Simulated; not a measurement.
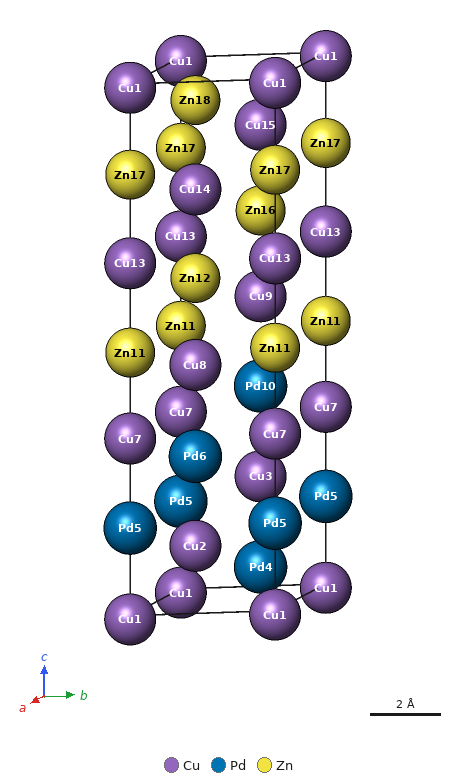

Figure 1. The structure as given in the input (spheres-only view of the cell of the calculation, seen slightly off an axis; atoms are numbered from 1 in the order of the input).

## Run report: Zn5Cu9Pd4, single-point calculation (part 1 of 2)

System: Zn5Cu9Pd4 (P-3m1, 18 atoms in the cell).
Method: DFT, PBE, plane waves, PAW, no spin polarisation.

The structure derives from an entry of the Crystallography Open Database. Figures and captions count atoms from 1; the log counts them from 0 in places.

**Output**
```
Warning: crystal.symmetry: narrowed to the stabiliser of the k-point mesh — unitary ops 12 → 4; excluded 8 operations that carry a point of the 12×12×4 mesh (shift [0.5, 0.5, 0.5]) off the mesh (the run samples exactly the mesh kpoints.mp_grid names, as under crystal.symmetry.detect: false, and its converged state has the mesh's symmetry, not the crystal's; ε∞, the Born charges and the force constants of a linear response (`dielectric:` by the response, `phonons.method: dfpt`) are averaged over those of the crystal's operations that the state keeps within a tolerance, where `mesh_tensors`, `unaveraged_element` or `gamma_mean_max_change_ev_ang2` stands beside them; a row that `dielectric.field_direction` solves alone is averaged likewise, with nothing beside; a Γ-centred mesh of equal divisions is mapped onto itself by every operation and keeps the whole group, as does a half-shifted one under kpoints.further_shifts: images)
Engine: dft, aarch64-unknown-linux-gnu
Pseudopotentials: kind: paw
Pseudopotential: Cu, paw, valence charge 19, recommended cutoff 420 eV (normal), Cu.paw
Pseudopotential: Pd, paw, valence charge 18, recommended cutoff 420 eV (normal), Pd.paw
Pseudopotential: Zn, paw, valence charge 12, recommended cutoff 420 eV (normal), Zn.paw
Functional definition: PBE
  parameter kappa = 0.804
  parameter beta = 0.06672455060314922
  exchange = pbe_x(kappa = kappa, mu = beta*pi^2/3)
  correlation = pbe_c(beta = beta)
Crystal: 18 atoms, lattice volume = 240.080 Å³
Basis set: ecut = 420 eV, 4629 PW (Γ), exchange–correlation on 60×60×216 points (8 copies of the dense FFT grid, shifted against one another)
Bands: 182, of which v1, the nominal top of the filled ones, is band 152 counted from 1 (151 counted from 0)
Symmetry: 4 space group operations
k-points: 156 of 576
Non-local potential: Cu, projectors of the file, l = 0: 3, l = 1: 2, l = 2: 3, l = 3: 1
Non-local potential: Pd, projectors of the file, l = 0: 2, l = 1: 2, l = 2: 2, l = 3: 1
Non-local potential: Zn, projectors of the file, l = 0: 2, l = 1: 2, l = 2: 3, l = 3: 1
PAW form: soft (Blöchl's): semilocal exchange-correlation on the pseudo side does not see the compensation charge
PAW one-centre angular grid: Cu, 590 points (default); XC on 64 Gauss nodes
PAW one-centre angular grid: Pd, 590 points (default); XC on 64 Gauss nodes
PAW one-centre angular grid: Zn, 590 points (default); XC on 64 Gauss nodes
Initial density: superposition of atomic densities (neutral atoms: chi_scale 0, normalization atom), corrected by the library's trained network
Initial wavefunctions: pseudopotential atomic-orbital guess
Functional: x = pbe(κ = 0.804, μ = 0.2195149727645171), c = pbe(β = 0.06672455060314922)
SCF iter   1: F=—  HF=-104115.400737 eV  |F-HF|=—  |Δ(HF+E_count)|=         —  Δρ=3.50e-3  dr2=4.05e-2  ethr=1.77e-3  ⟨swp⟩=5.4  Hψ=105049  notcnv=0  defer=330
preconditioner: auto → Kerker (q_TF=auto, 2.836 Å⁻¹)  [metal: Δε(μ)=0.002 eV  Ē_g=9.889 eV  σ=0.100 eV  W_gap=0.01  n_scr=80 (ndim 8)  ℏωp=33.8 eV  f_vac=0.000  D(μ)=5.52/eV (n_scr^D=40)]
SCF iter   2: F=—  HF=-104115.398218 eV  |F-HF|=—  |Δ(HF+E_count)|=   2.52e-3  Δρ=1.35e-3  dr2=1.57e-2  ethr=1.34e-5  ⟨swp⟩=2.0  Hψ=37583  notcnv=0  defer=589
SCF iter   3: F=—  HF=-104115.397818 eV  |F-HF|=—  |Δ(HF+E_count)|=   4.00e-4  Δρ=8.32e-4  dr2=7.57e-3  ethr=5.19e-6  ⟨swp⟩=1.0  Hψ=24784  notcnv=0  defer=589
SCF iter   4: F=—  HF=-104115.397433 eV  |F-HF|=—  |Δ(HF+E_count)|=   3.85e-4  Δρ=2.70e-4  dr2=1.75e-3  ethr=2.50e-6  ⟨swp⟩=1.1  Hψ=24802  notcnv=0  defer=589
SCF iter   5: F=—  HF=-104115.397378 eV  |F-HF|=—  |Δ(HF+E_count)|=   5.54e-5  Δρ=2.26e-4  dr2=3.95e-4  ethr=5.78e-7  ⟨swp⟩=1.4  Hψ=24874  notcnv=0  defer=589
SCF iter   6: F=—  HF=-104115.397351 eV  |F-HF|=—  |Δ(HF+E_count)|=   2.65e-5  Δρ=9.33e-5  dr2=6.86e-5  ethr=1.30e-7  ⟨swp⟩=2.0  Hψ=37651  notcnv=0  defer=589
SCF iter   7: F=—  HF=-104115.396975 eV  |F-HF|=—  |Δ(HF+E_count)|=   3.77e-4  Δρ=3.23e-5  dr2=1.66e-5  ethr=2.27e-8  ⟨swp⟩=2.2  Hψ=39724  notcnv=0  defer=589
SCF iter   8: F=—  HF=-104115.396975 eV  |F-HF|=—  |Δ(HF+E_count)|=   1.51e-7  Δρ=2.81e-5  dr2=6.49e-6  ethr=5.49e-9  ⟨swp⟩=2.0  Hψ=34826  notcnv=0  defer=589
SCF iter   9: F=—  HF=-104115.396974 eV  |F-HF|=—  |Δ(HF+E_count)|=   4.05e-7  Δρ=8.69e-6  dr2=3.75e-7  ethr=2.14e-9  ⟨swp⟩=2.0  Hψ=31811  notcnv=0  defer=589
SCF iter  10: F=—  HF=-104115.396974 eV  |F-HF|=—  |Δ(HF+E_count)|=   1.60e-8  Δρ=4.68e-6  dr2=2.37e-7  ethr=3.30e-11  ⟨swp⟩=9.1  Hψ=139470  notcnv=0
SCF iter  11: F=-104115.396974 eV  HF=-104115.396974 eV  |F-HF|=4.82e-8  |Δ(HF+E_count)|=   1.24e-8  Δρ=2.76e-6  dr2=4.51e-8  ethr=3.30e-11  ⟨swp⟩=3.0  Hψ=86718  notcnv=0
SCF 1 converged in 11 iterations: F = -104115.396974 eV  dr2 = 4.51e-8
  greatest PAW one-centre occupation: 1.000 electrons in one spin orbital (limit 2), on the Cu atom at site 2 (counted from 0), in its partial waves of l = 0
```

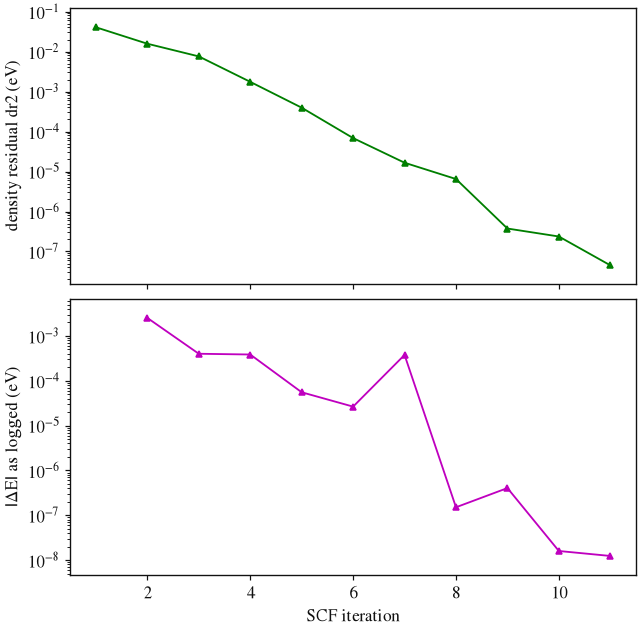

Figure 2. Convergence of the self-consistent field: density residual dr2 and size of the energy change against the SCF iteration. The residual falls at every step.

```
SCF converged after 11 iterations
Free energy (F): -104115.396974 eV
Harris-Foulkes:  -104115.396974 eV  (|F-HF|=4.82e-8)
Internal energy: -104115.369343 eV  (E = F + TS)
E sigma→0 (E₀):  -104115.383159 eV
Entropy (-TS):   -0.027631 eV (-1.535 meV/atom)
Fermi energy:    15.694274 eV
--- Per-component energies (eV) ---
  E_band       = -3701.181142
  E_kinetic    = 5411.635093
  E_local      = -55061.174868  (includes V_loc(G=0)·N_el)
  E_nonlocal   = 7447.030056
  E_hartree    = 24011.634555
  E_xc         = -2168.408153
  E_vxc        = -2148.707901  (∫ρ·V_xc dr)
  E_paw        = -39107.394640  (= ΣΔE_a)
  E_vpaw       = -7373.229776  (= ΣTr[D̂ρ^β])
  E_aug_tail   = 0.001396  (compensation charges beyond the density's cutoff)
  E_ewald      = -44648.692782
  E_smearing   = -0.027631  (= −TS)
  E_closure    = 0.000000  (closes the sum)
  Σ components = -104115.396974   (vs F -104115.396974, Δ=0.00e0)
--- Forces (eV/Å), atoms counted from 1 ---
  atom   1  Cu     0.00220326    -0.00127205     0.00041129
  atom   2  Cu    -0.00017701     0.00010220    -0.00068436
  atom   3  Cu     0.00000000     0.00000000     0.00000000
  atom   4  Pd     0.00021840    -0.00012609     0.01164636
  atom   5  Pd     0.00211272    -0.00121978     0.00454607
  atom   6  Pd    -0.00211272     0.00121978    -0.00454607
  atom   7  Cu     0.00017701    -0.00010220     0.00068436
  atom   8  Cu    -0.00220326     0.00127205    -0.00041129
  atom   9  Cu     0.00055773    -0.00032200     0.00651782
  atom  10  Pd    -0.00021840     0.00012609    -0.01164636
  atom  11  Zn    -0.00098521     0.00056881     0.01734989
  atom  12  Zn     0.00026532    -0.00015318     0.02006316
  atom  13  Cu    -0.00054986     0.00031746     0.01084670
  atom  14  Cu     0.00054986    -0.00031746    -0.01084670
  atom  15  Cu    -0.00055773     0.00032200    -0.00651782
  atom  16  Zn     0.00000000     0.00000000     0.00000000
  atom  17  Zn    -0.00026532     0.00015318    -0.02006316
  atom  18  Zn     0.00098521    -0.00056881    -0.01734989
  max |Σ_I F_I| component: 3.47e-18 eV/Å
--- Stress (GPa, compression-positive) ---
        0.126533       0.129802       0.020414
        0.129802       0.276415      -0.011786
        0.020414      -0.011786      -0.277454
  P = ⅓ Tr σ = 0.0418 GPa (0.418 kbar)
--- Band table (eV; the first three rows and the last of 156) ---
  k-point 0: bands = ["-97.1980", "-97.1976", "-97.0451", "-97.0451", "-96.7288", "-96.7288", "-96.3131", "-96.3131", "-96.1821", "-68.4820", "-68.4820", "-68.2740", "-68.2669", "-54.5779", "-54.5756", "-54.5740", "-54.5718", "-54.5686", "-54.5659", "-54.4314", "-54.4314", "-54.4289", "-54.4289", "-54.3993", "-54.3993", "-54.1164", "-54.1164", "-54.1021", "-54.1021", "-54.1007", "-54.1007", "-53.7133", "-53.7132", "-53.6836", "-53.6836", "-53.6835", "-53.6835", "-53.5765", "-53.5555", "-53.5540",
      "-34.2267", "-34.2264", "-34.2186", "-34.2184", "-34.2175", "-34.2174", "-34.0358", "-34.0357", "-34.0096", "-34.0046", "-34.0006", "-33.9715", "6.0067", "6.9003", "7.7100", "8.0854", "8.0884", "8.0952", "8.1180", "8.1667", "8.1896", "8.2865", "8.2965", "8.3432", "8.3508", "8.3932", "8.4790", "8.4866", "8.5283", "8.5479", "8.5825", "8.6029", "8.6064", "8.6480", "8.6523", "8.6530", "8.6970", "8.7138", "8.8548", "8.8673",
      "9.1266", "9.5868", "10.9942", "11.2354", "11.2513", "11.3003", "11.5518", "11.5778", "11.6350", "11.7258", "11.7549", "11.7988", "11.8495", "11.9155", "11.9343", "11.9686", "11.9983", "12.0809", "12.1167", "12.3013", "12.3065", "12.3071", "12.3608", "12.3668", "12.3825", "12.4095", "12.4479", "12.5799", "12.6109", "12.6755", "12.7439", "12.8197", "12.8327", "12.8710", "12.8824", "12.9068", "12.9381", "12.9494", "13.0083", "13.0724",
      "13.0787", "13.1910", "13.1968", "13.2480", "13.2527", "13.3862", "13.5158", "13.6709", "13.6850", "13.6941", "13.7153", "13.8091", "14.1999", "14.2106", "14.2506", "14.2539", "14.2962", "14.2983", "14.4711", "14.4925", "14.5666", "14.5888", "14.5979", "14.9260", "14.9293", "15.0936", "15.1317", "15.2034", "15.9065", "17.6242", "17.6357", "18.5848", "18.6328", "18.8053", "19.1469", "19.1569", "19.7044", "19.8287", "20.0610", "20.1808",
      "20.3902", "20.4542", "20.4809", "21.0824", "21.1825", "21.2476", "21.3743", "21.6901", "21.7887", "21.8572", "22.1753", "22.3673", "22.4362", "22.5531", "22.8978", "22.9875", "23.1643", "23.4034", "23.7455", "23.8007", "24.0161", "24.2439"]
```

The run behind this (18 atoms in its input) took 5.8 min of wall time on 2 threads of Arm Neoverse V1, with a peak memory of 4.1 GiB. Launch command: `dft run input.yaml --threads 2 --pin off --max-ram 5120MiB --backend cpu --events-out ev --progress --plain --runs-dir out`. The host was shared, and the program was a development build.
